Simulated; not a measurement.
# BaZrO3 (Pm-3m): a band-gap study from PBE to G0W0 at the band limit

Aim: a best estimate of the quasiparticle gap of BaZrO3 (Pm-3m), with each correction and its cost laid out.

Program: an electronic-structure code. Level of theory: density functionals, hybrids, G0W0, plane waves, PAW. Results are calculated unless marked as measured.

### Step 1. The starting structure

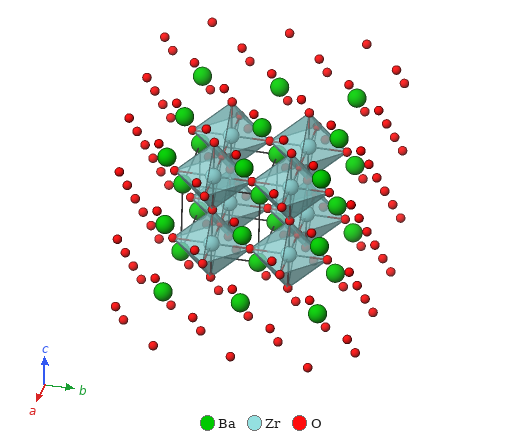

The cell as given, slightly off an axis (barium green, zirconium light teal, oxygen red). 2×2×2 cells are drawn. Some periodic images of atoms are drawn too.

As a file:

```cif
data_structure
_symmetry_space_group_name_H-M 'Pm-3m'
_symmetry_Int_Tables_number 221
_cell_length_a 4.1913
_cell_length_b 4.1913
_cell_length_c 4.1913
_cell_angle_alpha 90.000
_cell_angle_beta 90.000
_cell_angle_gamma 90.000
_cell_volume 73.63
loop_
_atom_site_label
_atom_site_type_symbol
_atom_site_symmetry_multiplicity
_atom_site_Wyckoff_symbol
_atom_site_fract_x
_atom_site_fract_y
_atom_site_fract_z
_atom_site_occupancy
Ba1 Ba 1 a 0.00000 0.00000 0.00000 1
Zr1 Zr 1 b 0.50000 0.50000 0.50000 1
O1 O 3 c 0.00000 0.50000 0.50000 1
```

The cell and positions come from the Crystallography Open Database and are kept as given unless a step says otherwise. Spin-orbit coupling is left out unless a step names it. The default PAW set here is soft_2. Its files were made with PBE.

### Step 2. PBE bands

The cheap functional maps the bands first; the places of the edges decide which points the dearer methods must see.

This step: DFT, PBE, plane waves, PAW.

Contents of input.yaml:

```yaml
crystal:
  lattice:
    - [4.19134, 0.0, 0.0]
    - [0.0, 4.19134, 0.0]
    - [0.0, 0.0, 4.19134]
  atoms:
    - { symbol: Ba, position: [0.0, 0.0, 0.0] }
    - { symbol: Zr, position: [0.5, 0.5, 0.5] }
    - { symbol: O, position: [0.0, 0.5, 0.5] }
    - { symbol: O, position: [0.5, 0.0, 0.5] }
    - { symbol: O, position: [0.5, 0.5, 0.0] }
kpoints:
  mp_grid: { grid: [6, 6, 6] }
  band_path:
    path:
      - [[0.0, 0.0, 0.0], [0.0, 0.5, 0.0], [0.5, 0.5, 0.0], [0.0, 0.0, 0.0], [0.5, 0.5, 0.5], [0.0, 0.5, 0.0]]
      - [[0.5, 0.5, 0.5], [0.5, 0.5, 0.0]]
    npoints: 10
hamiltonian:
  xc: pbe
scf:
  occupations: { method: fermi_dirac, width: 0.02 }
  n_extra_bands: 5
output:
  forces: true
  stress: true
  eigenvalues: true
  write_density: true
  write_potential: true
  elf: true
  volumetric_format: npy
```

The run is started by

```bash
dft run input.yaml --threads 3 --pin off --max-ram 64512MiB --backend cuda --events-out ev --progress --plain --runs-dir out --devices 1 --max-vram 24GiB  # rebuilt from the run's record
```

Numbers of over 12 decimals in the logs are rounded to 6 here.

The program printed:

```text
scf.n_extra_bands = 5 over 20 filled bands (N_el = 40.0): the run solves 25 bands
GPUs: using 1 of 1 available (devices: 1).
Engine: dft, x86_64-unknown-linux-gnu
Pseudopotentials: kind: paw
Pseudopotential: Ba, paw, valence charge 10, recommended cutoff 420 eV (normal), Ba.paw
Pseudopotential: Zr, paw, valence charge 12, recommended cutoff 420 eV (normal), Zr.paw
Pseudopotential: O, paw, valence charge 6, recommended cutoff 420 eV (normal), O.paw
Functional definition: PBE
  parameter kappa = 0.804
  parameter beta = 0.066725
  exchange = pbe_x(kappa = kappa, mu = beta*pi^2/3)
  correlation = pbe_c(beta = beta)
device memory: the entry about to start is reckoned to put 1.0 GiB on a device that reports 74.8 GiB free (of which the cap on the GPU budget leaves the run 24.0 GiB)
GPU FFT provider: cuFFT
GPU libraries: cuBLAS 13.8.1, cuFFT 12.4.0, cuSOLVER 12.3.2
Crystal: 5 atoms, lattice volume = 73.631 Å³
Basis set: ecut = 420 eV, 1419 PW (Γ), exchange–correlation on 60×60×60 points (8 copies of the dense FFT grid, shifted against one another)
Bands: 25, of which v1, the nominal top of the filled ones, is band 20 counted from 1 (19 counted from 0)
Symmetry: 48 space group operations
Space group: Pm-3m (ITA 221), of the structure as read, at distance tolerance 4.2e-5 Å
k-points: 20 of 216
Non-local potential: Ba, projectors of the file, l = 0: 3, l = 1: 2, l = 2: 2, l = 3: 2
Non-local potential: Zr, projectors of the file, l = 0: 3, l = 1: 2, l = 2: 2, l = 3: 2
Non-local potential: O, projectors of the file, l = 0: 2, l = 1: 2, l = 2: 1
PAW form: soft (Blöchl's): semilocal exchange-correlation on the pseudo side does not see the compensation charge
PAW one-centre angular grid: Ba, 194 points (default); XC on 64 Gauss nodes
PAW one-centre angular grid: Zr, 590 points (default); XC on 64 Gauss nodes
PAW one-centre angular grid: O, 110 points (default); XC on 64 Gauss nodes
Initial density: superposition of atomic densities (neutral atoms: chi_scale 0, normalization atom), corrected by the library's trained network
Initial wavefunctions: pseudopotential atomic-orbital guess
GPU buffer pool allocated for 27000 grid points (all kernels)
GPU transforms: local potential and band sums: pruned to the plane-wave sphere, on 30×30×30
Functional: x = pbe(κ = 0.804, μ = 0.219515), c = pbe(β = 0.066725)
SCF iter   1: F=—  HF=-11844.670458 eV  |F-HF|=—  |Δ(HF+E_count)|=         —  Δρ=8.29e-4  dr2=2.16e-4  ethr=1.77e-3  ⟨swp⟩=8.1  Hψ=2762  notcnv=0
preconditioner: auto → Resta (q_TF=auto, 2.464 Å⁻¹)  ε∞=3.7  [insulator: Δε(μ)=3.227 eV  Ē_g=16.139 eV  σ=0.020 eV  W_gap=1.00  n_scr=18 (ndim 8)  ℏωp=26.7 eV  f_vac=0.000  D(μ)=0.00/eV (n_scr^D=0)  ε∞_Penn≈3.7]
SCF iter   2: F=—  HF=-11844.670646 eV  |F-HF|=—  |Δ(HF+E_count)|=   1.88e-4  Δρ=4.28e-4  dr2=5.68e-5  ethr=5.40e-7  ⟨swp⟩=2.9  Hψ=1146  notcnv=0  defer=11
SCF iter   3: F=—  HF=-11844.670705 eV  |F-HF|=—  |Δ(HF+E_count)|=   5.89e-5  Δρ=3.32e-4  dr2=6.47e-5  ethr=1.42e-7  ⟨swp⟩=2.0  Hψ=785  notcnv=0  defer=13
SCF iter   4: F=—  HF=-11844.670690 eV  |F-HF|=—  |Δ(HF+E_count)|=   1.43e-5  Δρ=6.46e-5  dr2=1.11e-6  ethr=1.42e-7  ⟨swp⟩=2.0  Hψ=752  notcnv=0  defer=13
SCF iter   5: F=—  HF=-11844.670693 eV  |F-HF|=—  |Δ(HF+E_count)|=   2.86e-6  Δρ=1.53e-5  dr2=1.71e-7  ethr=2.78e-9  ⟨swp⟩=2.1  Hψ=843  notcnv=0  defer=12
SCF iter   6: F=-11844.670693 eV  HF=-11844.670693 eV  |F-HF|=1.29e-8  |Δ(HF+E_count)|=   4.31e-9  Δρ=4.49e-6  dr2=1.71e-8  ethr=2.50e-10  ⟨swp⟩=12.3  Hψ=3865  notcnv=0
SCF 1 converged in 6 iterations: F = -11844.670693 eV  dr2 = 1.71e-8
[...]
device memory: the entry about to start is reckoned to put 1.6 GiB on a device that reports 75.8 GiB free (of which the cap on the GPU budget leaves the run 24.0 GiB)
NSCF: frozen V_eff on 62 k-points, pencils in batches of 32, up to order 112
SCF converged after 6 iterations
Free energy (F): -11844.670693 eV
Harris-Foulkes:  -11844.670693 eV  (|F-HF|=1.29e-8)
Internal energy: -11844.670693 eV  (E = F + TS)
E sigma→0 (E₀):  -11844.670693 eV
Fermi energy:    11.459224 eV
--- Per-component energies (eV) ---
  E_band       = -90.945251
  E_kinetic    = 1034.034132
  E_local      = -1940.231053  (includes V_loc(G=0)·N_el)
  E_nonlocal   = 275.969233
  E_hartree    = 688.075098
  E_xc         = -556.324576
  E_vxc        = -615.812793  (∫ρ·V_xc dr)
  E_paw        = -8652.423901  (= ΣΔE_a)
  E_vpaw       = -221.058487  (= ΣTr[D̂ρ^β])
  E_aug_tail   = 0.007365  (compensation charges beyond the density's cutoff)
  E_ewald      = -2693.776990
  E_smearing   = -0.000000  (= −TS)
  E_closure    = -0.000000  (closes the sum)
  Σ components = -11844.670693   (vs F -11844.670693, Δ=0.00e0)
--- Forces (eV/Å), atoms counted from 1 ---
  atom   1  Ba    -0.00000000     0.00000000     0.00000000
  atom   2  Zr     0.00000000     0.00000000     0.00000000
  atom   3  O     -0.00000000     0.00000000     0.00000000
  atom   4  O      0.00000000     0.00000000     0.00000000
  atom   5  O     -0.00000000     0.00000000    -0.00000000
  max |Σ_I F_I| component: 1.11e-26 eV/Å
--- Stress (GPa, compression-positive) ---
        4.049005       0.000000       0.000000
        0.000000       4.049005       0.000000
        0.000000       0.000000       4.049005
  P = ⅓ Tr σ = 4.0490 GPa (40.490 kbar)
--- Band table (eV; the first three rows and the last of 20) ---
  k-point 0: bands = [... 16 lower, 8.8319, 9.6342, 9.6342, 9.6342, 13.0704, 13.0704, 13.0704, 14.5806, ... 1 higher]
  k-point 1: bands = [... 16 lower, 8.6510, 8.9891, 9.5481, 9.5481, 13.1518, 13.6670, 13.6670, 14.9943, ... 1 higher]
  k-point 2: bands = [... 16 lower, 8.3048, 8.3345, 9.4411, 9.4411, 13.3338, 14.8665, 14.8665, 15.8603, ... 1 higher]
  k-point 19: bands = [... 16 lower, 7.3381, 9.8301, 9.8301, 9.8301, 15.9005, 15.9005, 15.9005, 16.8293, ... 1 higher]
```

The job ended after 5.4 s (1 × NVIDIA H100 80GB HBM3 (shared by 3 runs) with 3 threads of AMD EPYC 7R13 (Zen 3), shared host; peak memory 1.1 GiB; 3 s of CPU time).

Numbers from this step:

| Item | Value |
| --- | --- |
| pressure | 4.049 GPa |
| filled bands | 20 |
| gap | 3.240 eV |
| valence top at | R |
| conduction bottom at | Γ |
| least direct gap | 3.436 eV |

The gap is indirect, with the least direct gap 0.20 eV higher. The pressure of 4 GPa says that this functional would expand the cell; it is kept.

The electronic bands at the labelled points (eV, zero at the top of the highest nominally filled band):

```
    point  band 17  band 18  band 19  band 20  band 21  band 22  band 23  band 24
        Γ    -1.00    -0.20    -0.20    -0.20     3.24     3.24     3.24     4.75
        X    -1.72    -1.64    -0.43    -0.43     3.61     5.72     5.72     6.52
        M    -0.90    -0.90    -0.77    -0.05     5.71     5.71     6.52     6.58
        Γ    -1.00    -0.20    -0.20    -0.20     3.24     3.24     3.24     4.75
        R    -2.49     0.00     0.00     0.00     6.07     6.07     6.07     7.00
        X    -1.72    -1.64    -0.43    -0.43     3.61     5.72     5.72     6.52
jump to R    -2.49     0.00     0.00     0.00     6.07     6.07     6.07     7.00
        M    -0.90    -0.90    -0.77    -0.05     5.71     5.71     6.52     6.58
```

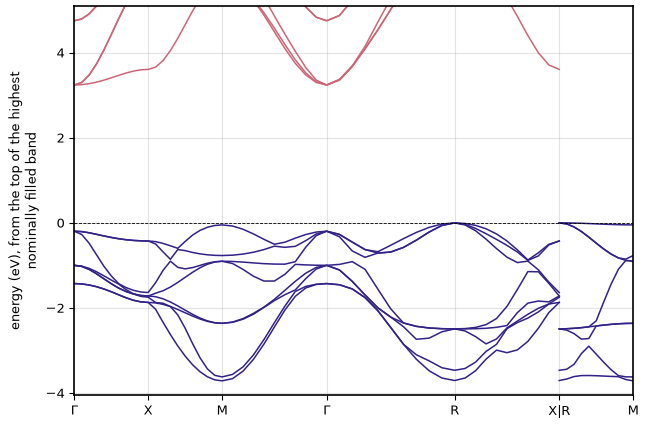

Electronic bands along the path; lines of filled and empty bands in two colours.

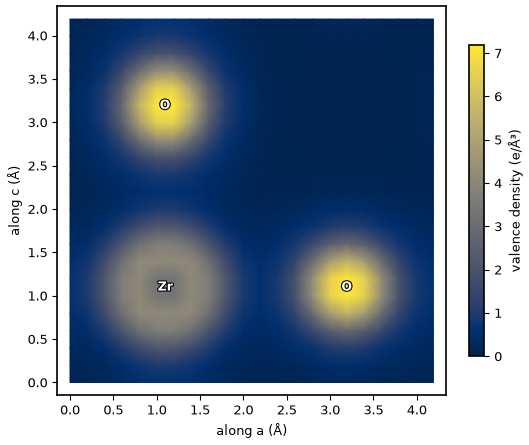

Valence density in the ac plane at fractional y = 0.500, with atoms of Zr and O within 0.2 Å of it. It is the smooth field of the valence electrons, not physical close to the nuclei. The map starts off the cell's origin, so that atoms lie inside it.

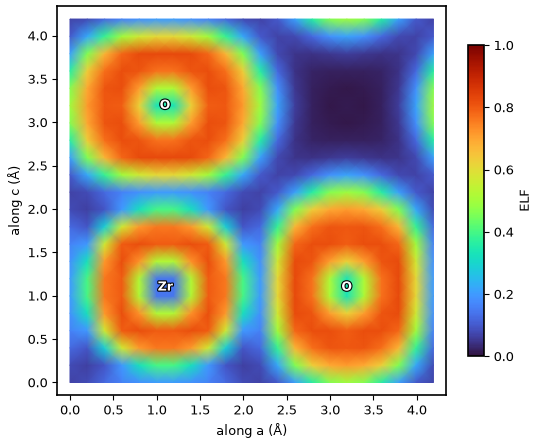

ELF in the ac plane at fractional y = 0.500, with atoms of Zr and O within 0.2 Å of it. It is the smooth field of the valence electrons, not physical close to the nuclei. The map starts off the cell's origin, so that atoms lie inside it.

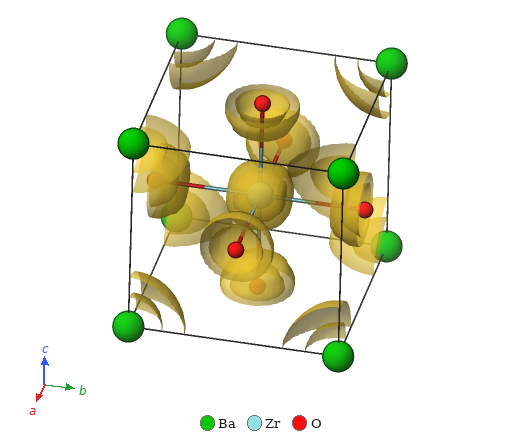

Surface of ELF = 0.8.

### Step 3. LDA

A second semilocal functional shows how much of the gap hangs on that choice alone.

This step: DFT, LDA, plane waves, PAW.

input.yaml, the sections that differ from step 2:

```yaml
kpoints:
  mp_grid: { grid: [6, 6, 6] }
  band_path:
    path: [[0.0, 0.0, 0.0], [0.0, 0.5, 0.0], [0.5, 0.5, 0.0], [0.5, 0.5, 0.5]]
    npoints: 1
hamiltonian:
  xc: lda
scf:
  occupations: { method: fixed }
  n_extra_bands: 5
# crystal, output: as in step 2
```

The program printed:

```text
[...]
GPUs: using 1 of 1 available (devices: 1).
[...]
GPU FFT provider: cuFFT
GPU libraries: cuBLAS 13.8.1, cuFFT 12.4.0, cuSOLVER 12.3.2
Crystal: 5 atoms, lattice volume = 73.631 Å³
Basis set: ecut = 420 eV, 1419 PW (Γ)
Bands: 25, of which v1, the nominal top of the filled ones, is band 20 counted from 1 (19 counted from 0)
Symmetry: 48 space group operations
[...]
k-point 0: bands = [... 16 lower, 8.4284, 9.2519, 9.2519, 9.2519, 12.5747, 12.5747, 12.5747, 14.0678, ... 1 higher]
  k-point 1: bands = [... 16 lower, 8.2384, 8.5936, 9.1639, 9.1639, 12.6571, 13.1873, 13.1873, 14.4928, ... 1 higher]
  k-point 2: bands = [... 16 lower, 7.8812, 7.9083, 9.0558, 9.0558, 12.8414, 14.4134, 14.4134, 15.3785, ... 1 higher]
  k-point 19: bands = [... 16 lower, 6.9323, 9.4444, 9.4444, 9.4444, 15.4556, 15.4556, 15.4556, 16.4141, ... 1 higher]
[key lines of the parts left out:]
SCF converged after 6 iterations
Free energy (F): -11532.352759 eV
Fermi energy:    9.444419 eV
P = ⅓ Tr σ = -5.1748 GPa (-51.748 kbar)
```

Elapsed: 2.5 s, on 1 × NVIDIA H100 80GB HBM3 (shared by 3 runs) with 3 threads; peak memory 1 GiB; 2.8 s of CPU time.

Numbers from this step:

```yaml
pressure: -5.175 GPa
gap: 3.130 eV
valence_top_at: R
conduction_bottom_at: Γ
least_direct_gap: 3.323 eV
```

The gap stands −0.11 eV against PBE.

### Step 4. PBE+SOC

Spin-orbit coupling can split or shift the edges; a non-collinear run measures by how much.

This step: DFT, PBE with spin-orbit coupling, plane waves, PAW.

input.yaml, as its differences from that of step 3:

```diff
@@ -17,6 +17,9 @@
 hamiltonian:
-  xc: lda
+  xc: pbe
 scf:
   occupations: { method: fixed }
-  n_extra_bands: 5
+  n_extra_bands: 10
+magnetization:
+  noncollinear: true
+  spin_orbit: true
 output:
@@ -25,5 +28 @@
   eigenvalues: true
-  write_density: true
-  write_potential: true
-  elf: true
-  volumetric_format: npy
```

The program printed:

```text
[...]
GPUs: using 1 of 1 available (devices: 1).
[...]
non-collinear run that drives no moment, with spin-orbit: no starting moment large enough to seed its density (crystal.atoms[].spin), no starting occupations that ask for one, no magnetisation constraint and no magnetic field, so the semilocal B_xc is pinned to zero
[...]
k-point 1: bands = [... 36 lower, 9.5065, 9.5065, 9.5907, 9.5907, 13.1498, 13.1498, 13.6399, 13.6399, ... 6 higher]
  k-point 2: bands = [... 36 lower, 9.3936, 9.3936, 9.4863, 9.4863, 13.3333, 13.3333, 14.8354, 14.8354, ... 6 higher]
  k-point 19: bands = [... 36 lower, 9.8347, 9.8347, 9.8347, 9.8347, 15.8859, 15.8859, 15.8859, 15.8859, ... 6 higher]
[key lines of the parts left out:]
SCF converged after 8 iterations
Magnetization: |M| = 0.0000 μB,  M = (+0.0000, +0.0000, +0.0000) μB
Free energy (F): -11850.289620 eV
Fermi energy:    9.834657 eV
P = ⅓ Tr σ = 4.0446 GPa (40.446 kbar)
```

Wall time 3.3 s (1 × NVIDIA H100 80GB HBM3 (shared by 3 runs) with 3 threads); peak memory 1.1 GiB.

Numbers from this step:

```yaml
pressure: 4.045 GPa
gap: 3.210 eV
valence_top_at: R
conduction_bottom_at: Γ
least_direct_gap: 3.369 eV
```

The gap stands −0.03 eV against PBE.

### Step 5. r2SCAN

r2SCAN sits between gradient functionals and hybrids in what it does to gaps, at little more than semilocal cost.

This step: DFT, r2SCAN, plane waves, PAW.

input.yaml, as its differences from that of step 4:

```diff
@@ -17,9 +17,6 @@
 hamiltonian:
-  xc: pbe
+  xc: r2scan
 scf:
   occupations: { method: fixed }
-  n_extra_bands: 10
-magnetization:
-  noncollinear: true
-  spin_orbit: true
+  n_extra_bands: 5
 output:
```

The program printed:

```text
[...]
GPUs: using 1 of 1 available (devices: 1).
[...]
GPU FFT provider: cuFFT
GPU libraries: cuBLAS 13.8.1, cuFFT 12.4.0, cuSOLVER 12.3.2
Crystal: 5 atoms, lattice volume = 73.631 Å³
Basis set: ecut = 500 eV, 1863 PW (Γ), exchange–correlation on 128×128×128 points (64 copies of the dense FFT grid, shifted against one another)
[...]
k-point 0: bands = [... 16 lower, 8.4956, 9.3063, 9.3063, 9.3063, 13.2799, 13.2799, 13.2799, 14.7768, ... 1 higher]
  k-point 1: bands = [... 16 lower, 8.3225, 8.6737, 9.2197, 9.2197, 13.3614, 13.8687, 13.8687, 15.1932, ... 1 higher]
  k-point 2: bands = [... 16 lower, 8.0088, 8.0151, 9.1074, 9.1074, 13.5432, 15.0736, 15.0736, 16.0712, ... 1 higher]
  k-point 19: bands = [... 16 lower, 7.0104, 9.5221, 9.5221, 9.5221, 16.2235, 16.2235, 16.2235, 17.0728, ... 1 higher]
[key lines of the parts left out:]
SCF converged after 7 iterations
Free energy (F): -11875.420073 eV
Fermi energy:    9.522109 eV
P = ⅓ Tr σ = 1.6335 GPa (16.335 kbar)
```

The job ended after 3.7 s (1 × NVIDIA H100 80GB HBM3 (shared by 3 runs) with 3 threads; peak memory 1.1 GiB).

This step gave:

* pressure: 1.634 GPa
* gap: 3.758 eV
* valence top at: R
* conduction bottom at: Γ
* least direct gap: 3.974 eV

The gap stands +0.52 eV against PBE.

### Step 6. HSE06

The screened hybrid is the usual rung above semilocal functionals: a quarter of exact exchange, cut off beyond a few ångström.

This step: DFT, HSE06, plane waves, PAW.

input.yaml, as its differences from that of step 5:

```diff
@@ -12,3 +12,3 @@
 kpoints:
-  mp_grid: { grid: [6, 6, 6] }
+  mp_grid: { grid: [4, 4, 4] }
   band_path:
@@ -17,3 +17,3 @@
 hamiltonian:
-  xc: r2scan
+  xc: hse06
 scf:
```

The program printed:

```text
[...]
--- Band table (eV; the first three rows and the last of 10) ---
  k-point 0: bands = [... 16 lower, 7.7203, 8.5341, 8.5341, 8.5341, 13.5158, 13.5158, 13.5158, 15.0244, ... 1 higher]
  k-point 1: bands = [... 16 lower, 7.3807, 7.4640, 8.3638, 8.3638, 13.7059, 14.7691, 14.7691, 15.9055, ... 1 higher]
  k-point 2: bands = [... 16 lower, 6.9908, 7.0829, 8.2584, 8.2584, 13.9322, 16.2139, 16.2139, 16.9011, ... 1 higher]
  k-point 9: bands = [... 16 lower, 6.1564, 8.8033, 8.8033, 8.8033, 16.4121, 16.4121, 16.4121, 17.6539, ... 1 higher]
[key lines of the parts left out:]
Free energy (F): -11851.475982 eV
Fermi energy:    8.803349 eV
P = ⅓ Tr σ = 0.1072 GPa (1.072 kbar)
```

The job ended after 19 s (1 × NVIDIA H100 80GB HBM3 (shared by 3 runs) with 3 threads; peak memory 2 GiB).

Numbers from this step:

| Quantity | Value |
| --- | --- |
| gap | 4.712 eV |
| valence top at | R |
| conduction bottom at | Γ |
| least direct gap | 4.982 eV |

The gap stands +1.47 eV against PBE.

### Step 7. PBE0

PBE0 keeps its quarter of exact exchange at all distances, which suits crystals with ε∞ near 4 best.

This step: DFT, PBE0, plane waves, PAW.

input.yaml, as its differences from that of step 6:

```diff
@@ -17,3 +17,3 @@
 hamiltonian:
-  xc: hse06
+  xc: pbe0
 scf:
@@ -25 +25,5 @@
   eigenvalues: true
+  write_density: true
+  write_potential: true
+  elf: true
+  volumetric_format: npy
```

The program printed:

```text
[...]
GPUs: using 1 of 1 available (devices: 1).
[...]
GPU FFT provider: cuFFT
GPU libraries: cuBLAS 13.8.1, cuFFT 12.4.0, cuSOLVER 12.3.2
Crystal: 5 atoms, lattice volume = 73.631 Å³
Basis set: ecut = 420 eV, 1419 PW (Γ), exchange–correlation on 60×60×60 points (8 copies of the dense FFT grid, shifted against one another)
[...]
--- Band table (eV; the first three rows and the last of 10) ---
  k-point 0: bands = [... 16 lower, 7.3349, 8.1498, 8.1498, 8.1498, 13.8787, 13.8787, 13.8787, 15.3741, ... 1 higher]
  k-point 1: bands = [... 16 lower, 6.9826, 7.0633, 7.9770, 7.9770, 14.0706, 15.1467, 15.1467, 16.2668, ... 1 higher]
  k-point 2: bands = [... 16 lower, 6.5871, 6.6735, 7.8704, 7.8704, 14.2992, 16.6069, 16.6069, 17.2745, ... 1 higher]
  k-point 9: bands = [... 16 lower, 5.7536, 8.4123, 8.4123, 8.4123, 16.7739, 16.7739, 16.7739, 18.0543, ... 1 higher]
[key lines of the parts left out:]
Free energy (F): -11850.449028 eV
Fermi energy:    8.412323 eV
P = ⅓ Tr σ = 0.0978 GPa (0.978 kbar)
```

Wall time 17 s (1 × NVIDIA H100 80GB HBM3 (shared by 3 runs) with 3 threads); peak memory 2 GiB.

This step gave:

* gap: 5.466 eV
* valence top at: R
* conduction bottom at: Γ
* least direct gap: 5.729 eV

The gap stands +2.23 eV against PBE.

(Part 1 of 3 ends here.)

[Paths, hosts, dates, memory and timing lines, banners, echoed tables and standing remarks are left out of the program output.]

[Logs are printed without paths, hosts, clocks, repeated set-up lines and the standing remarks that a program may print on its own settings, such as how far it seeks lower states.]

[Runs of the session that timed out or met a known fault of the program may be left out.]

[Cells called generated may have been cut or substituted from an entry of the Crystallography Open Database or the Materials Project.]

[Hosts, paths, dates, database ids (printed as entryN), source tags and the programs' standing remarks are cut or masked in the printed files.]
